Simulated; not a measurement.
**Geometry relaxation of B$_{3}$N$_{3}$**

System: B$_{3}$N$_{3}$.
Method: RKS PBE0-D4/def2-SVP.

The geometry: GFN2-xTB start. Figures and captions count atoms from 1; the log counts them from 0 in places.

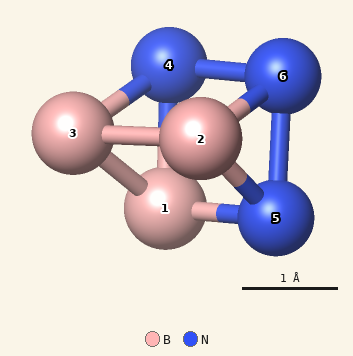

Fig. 1: The input geometry (ball-and-stick view, seen at a tilt; atoms are numbered from 1 in the order of the input).

### Input
```yaml
crystal:
  periodic: [false, false, false]
  atoms:
    - {symbol: B, position_ang: [0.035700, -0.817480, 0.734440]}
    - {symbol: B, position_ang: [0.280710, 1.031670, -0.031620]}
    - {symbol: B, position_ang: [-0.968590, 0.387960, 0.759850]}
    - {symbol: N, position_ang: [-0.842260, -0.513090, -0.449700]}
    - {symbol: N, position_ang: [1.181850, -0.137540, 0.092560]}
    - {symbol: N, position_ang: [0.312590, 0.048480, -1.105530]}
basis:
  gaussian: {orbitals: def2-SVP}
hamiltonian: {xc: pbe0, dispersion: d4}
scf: {omitted_lower_state_checks: [starts]}
output: {orbitals: {seedname: orbitals}}
relax: {f_tol: 0.02, max_steps: 100}
```

Run as:
```bash
dft run in.yaml --threads 4 --pin off --events-out ev --progress --plain --max-ram 3916MiB
```

### Output
```
Functional definition: PBE0
  name "PBE0"
  cite "Adamo & Barone, J. Chem. Phys. 110, 6158 (1999) doi:10.1063/1.478522"
  cite "Perdew, Burke & Ernzerhof, Phys. Rev. Lett. 77, 3865 (1996) doi:10.1103/PhysRevLett.77.3865"
  parent pbe
  parameter a = 0.25
  parameter kappa = 0.804
  parameter beta = 0.06672455060314922
  exchange = (1 - a)*pbe_x(kappa = kappa, mu = beta*pi^2/3) + a*exact_x
  correlation = pbe_c(beta = beta)
these checks for a lower state are left out or cut short: starts
982 factors; integrals over basis functions are off by at most 3.5e-4 eV
mean field evaluation 1: about -6472.5559 eV, gradient 4.4e1 eV
mean field evaluation 2: about -6463.1213 eV, gradient 7.8e1 eV
mean field evaluation 4: about -6477.6106 eV, gradient 4.9e0 eV
mean field evaluation 8: about -6477.8854 eV, gradient 9.1e-1 eV
mean field evaluation 16: about -6477.8877 eV, gradient 8.3e-4 eV
mean field -6477.88772945 eV, -238.0579831874 hartree, gradient 7.0e-5 eV, S^2 0.000000; 0 other end points of the search recorded, 0 dependent functions left out
the calculation of the forces begins
reference -6477.88775184 eV, -238.0579840101 hartree; 18, 18 occupied and 66, 66 virtual orbitals, 982 factors
relax step   1: F+E_penalty+E_count = -6478.01583777 eV  Δ(F+E_penalty+E_count) = +0.000e0 eV  max|allowed force component| = 2.444e0 eV/Å  Δτ_max = 0.0000 Å  (31 SCF iters, accepted)
these checks for a lower state are left out or cut short: starts, cluster_reference, orbital_swaps, neighbouring_geometries, increment
982 factors; integrals over basis functions are off by at most 4.1e-4 eV
mean field -6478.05081427 eV, -238.0639764440 hartree, gradient 1.9e-5 eV, S^2 0.000000; 0 other end points of the search recorded, 0 dependent functions left out
the calculation of the forces begins
reference -6478.05083664 eV, -238.0639772658 hartree; 18, 18 occupied and 66, 66 virtual orbitals, 982 factors
relax step   2: F+E_penalty+E_count = -6478.17864669 eV  Δ(F+E_penalty+E_count) = -1.628e-1 eV  max|allowed force component| = 1.226e0 eV/Å  Δτ_max = 0.0490 Å  (38 SCF iters, accepted)
these checks for a lower state are left out or cut short: starts, cluster_reference, orbital_swaps, neighbouring_geometries, increment
982 factors; integrals over basis functions are off by at most 4.8e-4 eV
mean field evaluation 32: about -6478.1588 eV, gradient 3.2e-3 eV
mean field -6478.15884671 eV, -238.0679465628 hartree, gradient 2.3e-5 eV, S^2 0.000000; 0 other end points of the search recorded, 0 dependent functions left out
the calculation of the forces begins
reference -6478.15886902 eV, -238.0679473829 hartree; 18, 18 occupied and 66, 66 virtual orbitals, 982 factors
relax step   3: F+E_penalty+E_count = -6478.28601946 eV  Δ(F+E_penalty+E_count) = -1.074e-1 eV  max|allowed force component| = 5.327e-1 eV/Å  Δτ_max = 0.0708 Å  (36 SCF iters, accepted)
these checks for a lower state are left out or cut short: starts, cluster_reference, orbital_swaps, neighbouring_geometries, increment
982 factors; integrals over basis functions are off by at most 4.7e-4 eV
mean field -6478.18253240 eV, -238.0688169959 hartree, gradient 2.6e-5 eV, S^2 0.000000; 0 other end points of the search recorded, 0 dependent functions left out
the calculation of the forces begins
reference -6478.18255470 eV, -238.0688178153 hartree; 18, 18 occupied and 66, 66 virtual orbitals, 982 factors
relax step   4: F+E_penalty+E_count = -6478.30949446 eV  Δ(F+E_penalty+E_count) = -2.347e-2 eV  max|allowed force component| = 2.441e-1 eV/Å  Δτ_max = 0.0180 Å  (37 SCF iters, accepted)
these checks for a lower state are left out or cut short: starts, cluster_reference, orbital_swaps, neighbouring_geometries, increment
982 factors; integrals over basis functions are off by at most 4.6e-4 eV
mean field -6478.18925779 eV, -238.0690641493 hartree, gradient 2.4e-5 eV, S^2 0.000000; 0 other end points of the search recorded, 0 dependent functions left out
the calculation of the forces begins
reference -6478.18928009 eV, -238.0690649689 hartree; 18, 18 occupied and 66, 66 virtual orbitals, 982 factors
relax step   5: F+E_penalty+E_count = -6478.31620546 eV  Δ(F+E_penalty+E_count) = -6.711e-3 eV  max|allowed force component| = 1.211e-1 eV/Å  Δτ_max = 0.0152 Å  (38 SCF iters, accepted)
these checks for a lower state are left out or cut short: starts, cluster_reference, orbital_swaps, neighbouring_geometries, increment
982 factors; integrals over basis functions are off by at most 4.6e-4 eV
mean field -6478.19007790 eV, -238.0690942878 hartree, gradient 2.5e-5 eV, S^2 0.000000; 0 other end points of the search recorded, 0 dependent functions left out
the calculation of the forces begins
reference -6478.19010018 eV, -238.0690951067 hartree; 18, 18 occupied and 66, 66 virtual orbitals, 982 factors
relax step   6: F+E_penalty+E_count = -6478.31696016 eV  Δ(F+E_penalty+E_count) = -7.547e-4 eV  max|allowed force component| = 4.271e-2 eV/Å  Δτ_max = 0.0040 Å  (39 SCF iters, accepted)
these checks for a lower state are left out or cut short: starts, cluster_reference, orbital_swaps, neighbouring_geometries, increment
982 factors; integrals over basis functions are off by at most 4.6e-4 eV
mean field -6478.18894077 eV, -238.0690524992 hartree, gradient 2.5e-5 eV, S^2 0.000000; 0 other end points of the search recorded, 0 dependent functions left out
the calculation of the forces begins
reference -6478.18896304 eV, -238.0690533174 hartree; 18, 18 occupied and 66, 66 virtual orbitals, 982 factors
relax step   7: F+E_penalty+E_count = -6478.31573492 eV  Δ(F+E_penalty+E_count) = +1.225e-3 eV  max|allowed force component| = 1.200e-1 eV/Å  Δτ_max = 0.0110 Å  (37 SCF iters, rejected (line search))
these checks for a lower state are left out or cut short: starts, cluster_reference, orbital_swaps, neighbouring_geometries, increment
982 factors; integrals over basis functions are off by at most 4.6e-4 eV
mean field evaluation 64: about -6477.9856 eV, gradient 1.8e-3 eV
mean field -6478.19032137 eV, -238.0691032352 hartree, gradient 2.5e-5 eV, S^2 0.000000; 0 other end points of the search recorded, 0 dependent functions left out
the calculation of the forces begins
reference -6478.19034365 eV, -238.0691040539 hartree; 18, 18 occupied and 66, 66 virtual orbitals, 982 factors
relax step   8: F+E_penalty+E_count = -6478.31717824 eV  Δ(F+E_penalty+E_count) = -2.181e-4 eV  max|allowed force component| = 8.965e-3 eV/Å  Δτ_max = 0.0034 Å  (39 SCF iters, accepted)
```

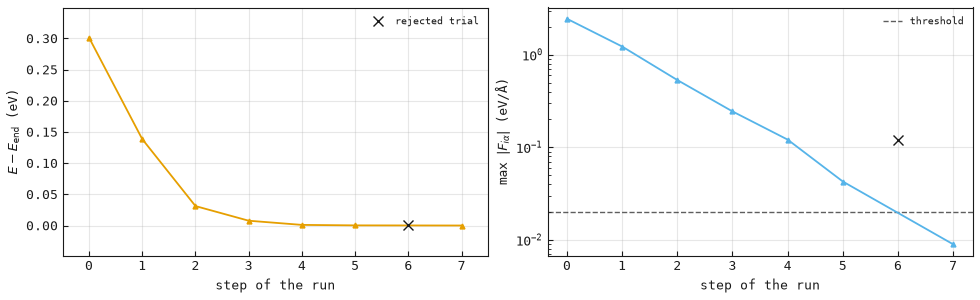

Fig. 2: Progress of the relaxation, step by step (the first geometry is step 0 here and step 1 in the log).

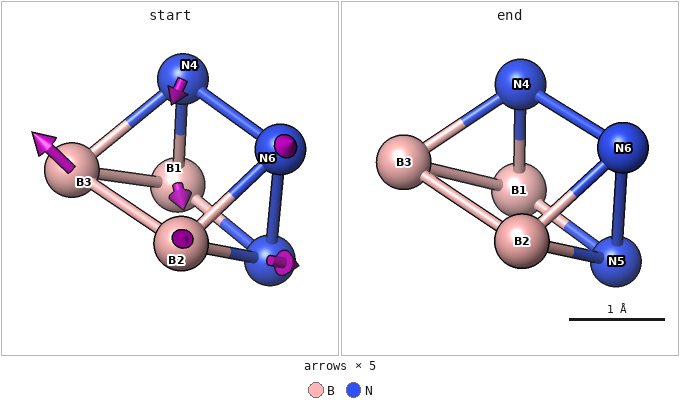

Fig. 3: Before (left) and after (right) the relaxation, at one scale (ball-and-stick view, seen at a tilt). The pink arrows give the displacements, magnified 5 times. The largest move after the best rigid fit is that of B3, 0.12 Å. Largest moves by element: B 0.12 Å, N 0.09 Å. Distances before and after: N5–N6 1.492 → 1.591 Å, B1–B3 1.569 → 1.650 Å, B2–B3 1.613 → 1.677 Å, B2–N5 1.481 → 1.529 Å. Among the angles that change: B3–B1–N5 98.6° → 107.4°, B1–B3–B2 78.6° → 70.3°, B3–N4–N6 101.4° → 108.7°. Over 7 geometry steps the energy falls by 0.301 eV. The largest force component goes from 2.4 to 0.009 eV/Å. The line search rejected the trial step at point 6 (counted from 0) and went back. (Atoms are counted from 1 in the order of the input.)

```
these checks for a lower state are left out or cut short: starts
982 factors; integrals over basis functions are off by at most 4.6e-4 eV
mean field -6478.19032137 eV, -238.0691032352 hartree, gradient 2.5e-5 eV, S^2 0.000000; 0 other end points of the search recorded, 0 dependent functions left out
the calculation of the forces begins
reference -6478.19034365 eV, -238.0691040539 hartree; 18, 18 occupied and 66, 66 virtual orbitals, 982 factors
Total energy: -6478.31720052 eV, -238.0737659579 hartree
Atom 0 at     0.081145    -0.771191     0.736996 Å, force     0.002013     0.001873    -0.004032 eV/Å
Atom 1 at     0.273757     0.976775    -0.021912 Å, force     0.006346    -0.004017    -0.008820 eV/Å
Atom 2 at    -1.088062     0.393291     0.763223 Å, force    -0.003788    -0.006638    -0.000835 eV/Å
Atom 3 at    -0.818429    -0.481699    -0.401099 Å, force    -0.000762     0.005108     0.005545 eV/Å
Atom 4 at     1.240770    -0.202839     0.090746 Å, force    -0.006207     0.001882    -0.000823 eV/Å
Atom 5 at     0.310818     0.085663    -1.167954 Å, force     0.002398     0.001792     0.008965 eV/Å
Dipole moment:    -0.210795     0.030683     0.177579 e Å
Checks for a lower state left out: starts
```

### Trajectory as extended XYZ (Å, eV, eV/Å), 8 frames, from step=1 to step=8
```
6
Properties=species:S:1:pos:R:3:forces:R:3 step=1 energy=-6478.01584
B     0.0357   -0.8175    0.7344    0.8103  -0.3510  -0.2876
B     0.2807    1.0317   -0.0316    0.4590   0.3970  -0.1842
B    -0.9686    0.3880    0.7599   -2.4441   0.6632   1.0082
N    -0.8423   -0.5131   -0.4497    0.8456   0.0250   0.7409
N     1.1819   -0.1375    0.0926    0.5621  -0.9956   0.8218
N     0.3126    0.0485   -1.1055   -0.2328   0.2613  -2.0991
6
Properties=species:S:1:pos:R:3:forces:R:3 step=2 energy=-6478.17865
B     0.0463   -0.8027    0.7488    0.5999   0.0593  -0.5505
B     0.2910    1.0221   -0.0208    0.0211  -0.1646  -0.0531
B    -1.0171    0.3944    0.7626   -1.2258   0.1102   0.1856
N    -0.8197   -0.5176   -0.4376    0.0228   0.4889   0.6474
N     1.1904   -0.1637    0.0771    0.8107  -0.4456   0.7445
N     0.3090    0.0674   -1.1301   -0.2286  -0.0483  -0.9740
6
Properties=species:S:1:pos:R:3:forces:R:3 step=3 energy=-6478.28602
B     0.0714   -0.7812    0.7428    0.0623   0.3092  -0.3418
B     0.2960    0.9957   -0.0101   -0.3852  -0.3432  -0.1862
B    -1.0875    0.3981    0.7693    0.3450  -0.2916  -0.4571
N    -0.8140   -0.4976   -0.4185   -0.0469   0.3556   0.5327
N     1.2266   -0.1848    0.0734    0.1964  -0.2814   0.4624
N     0.3074    0.0698   -1.1570   -0.1716   0.2514  -0.0101
6
Properties=species:S:1:pos:R:3:forces:R:3 step=4 energy=-6478.30949
B     0.0786   -0.7743    0.7389   -0.0350   0.0995  -0.0555
B     0.2890    0.9850   -0.0138   -0.2232  -0.1932  -0.1356
B    -1.0926    0.3956    0.7626    0.2441  -0.1695  -0.2020
N    -0.8116   -0.4890   -0.4077   -0.2198   0.1649   0.2148
N     1.2353   -0.1959    0.0846    0.1447  -0.0460   0.1122
N     0.3013    0.0787   -1.1646    0.0892   0.1443   0.0661
6
Properties=species:S:1:pos:R:3:forces:R:3 step=5 energy=-6478.31621
B     0.0798   -0.7742    0.7369    0.0571   0.0695  -0.0459
B     0.2794    0.9783   -0.0234   -0.0638  -0.0277   0.0317
B    -1.0888    0.3910    0.7622    0.0390   0.0615   0.0136
N    -0.8191   -0.4804   -0.4009    0.0298  -0.0734  -0.0106
N     1.2429   -0.1991    0.0944   -0.1211  -0.0623  -0.0230
N     0.3059    0.0845   -1.1692    0.0590   0.0324   0.0342
6
Properties=species:S:1:pos:R:3:forces:R:3 step=6 energy=-6478.31696
B     0.0811   -0.7720    0.7364   -0.0066  -0.0055   0.0305
B     0.2770    0.9772   -0.0226   -0.0411   0.0106   0.0202
B    -1.0881    0.3924    0.7620    0.0035   0.0198   0.0172
N    -0.8181   -0.4821   -0.4003   -0.0387  -0.0094  -0.0337
N     1.2401   -0.2016    0.0929    0.0427  -0.0043  -0.0378
N     0.3080    0.0860   -1.1684    0.0402  -0.0112   0.0035
6
Properties=species:S:1:pos:R:3:forces:R:3 step=7 energy=-6478.31574 accepted=F
B     0.0807   -0.7691    0.7378    0.0352  -0.0023  -0.0594
B     0.2670    0.9730   -0.0239    0.0408   0.0654   0.0098
B    -1.0895    0.3917    0.7690    0.0299   0.0514  -0.0732
N    -0.8175   -0.4750   -0.4015    0.0158  -0.1200   0.0129
N     1.2416   -0.2040    0.0886   -0.0281  -0.0501   0.0508
N     0.3178    0.0835   -1.1700   -0.0937   0.0556   0.0591
6
Properties=species:S:1:pos:R:3:forces:R:3 step=8 energy=-6478.31718
B     0.0811   -0.7712    0.7370    0.0020   0.0019  -0.0040
B     0.2738    0.9768   -0.0219    0.0063  -0.0040  -0.0088
B    -1.0881    0.3933    0.7632   -0.0038  -0.0066  -0.0008
N    -0.8184   -0.4817   -0.4011   -0.0008   0.0051   0.0055
N     1.2408   -0.2028    0.0907   -0.0062   0.0019  -0.0008
N     0.3108    0.0857   -1.1680    0.0024   0.0018   0.0090
```

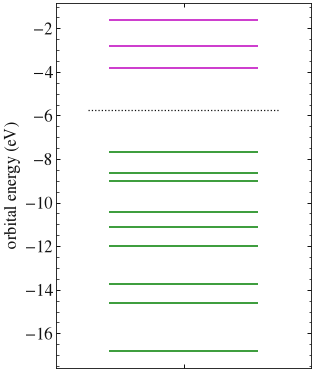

Fig. 4: Orbital energies near the frontier; the dotted line parts filled from empty levels, and levels within 0.02 eV of each other stand side by side. Highest filled −7.67 eV, lowest empty −3.83 eV, 3.84 eV apart.

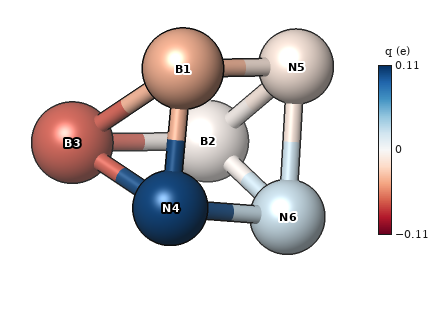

Fig. 5: Mulliken charges, as the colour of each atom (ball-and-stick view, seen at a tilt; atoms are numbered from 1 in the order of the input; Mulliken charges depend strongly on the basis). By element: B −0.07 to −0.01 and N −0.01 to +0.10 e.

### Key numbers

```json
{"quantity": "outcome", "value": "converged"}
{"quantity": "total energy", "value": "−6478.3172 eV"}
{"quantity": "mean-field energy", "value": "−6478.1903 eV"}
{"quantity": "dispersion energy", "value": "−0.1269 eV"}
{"quantity": "SCF solution under orbital rotations", "value": "stable"}
{"quantity": "HOMO", "value": "−7.67 eV"}
{"quantity": "LUMO", "value": "−3.83 eV"}
{"quantity": "largest force (length of the vector) at the end", "value": "0.012 eV/Å"}
{"quantity": "dipole moment", "value": "1.33 D"}
{"quantity": "hardware", "value": "4 threads of Arm Neoverse V1, 23 GiB of memory available, shared host"}
{"quantity": "wall time", "value": "8 s (CPU time 28 s)"}
{"quantity": "peak memory", "value": "0.17 GiB"}
```
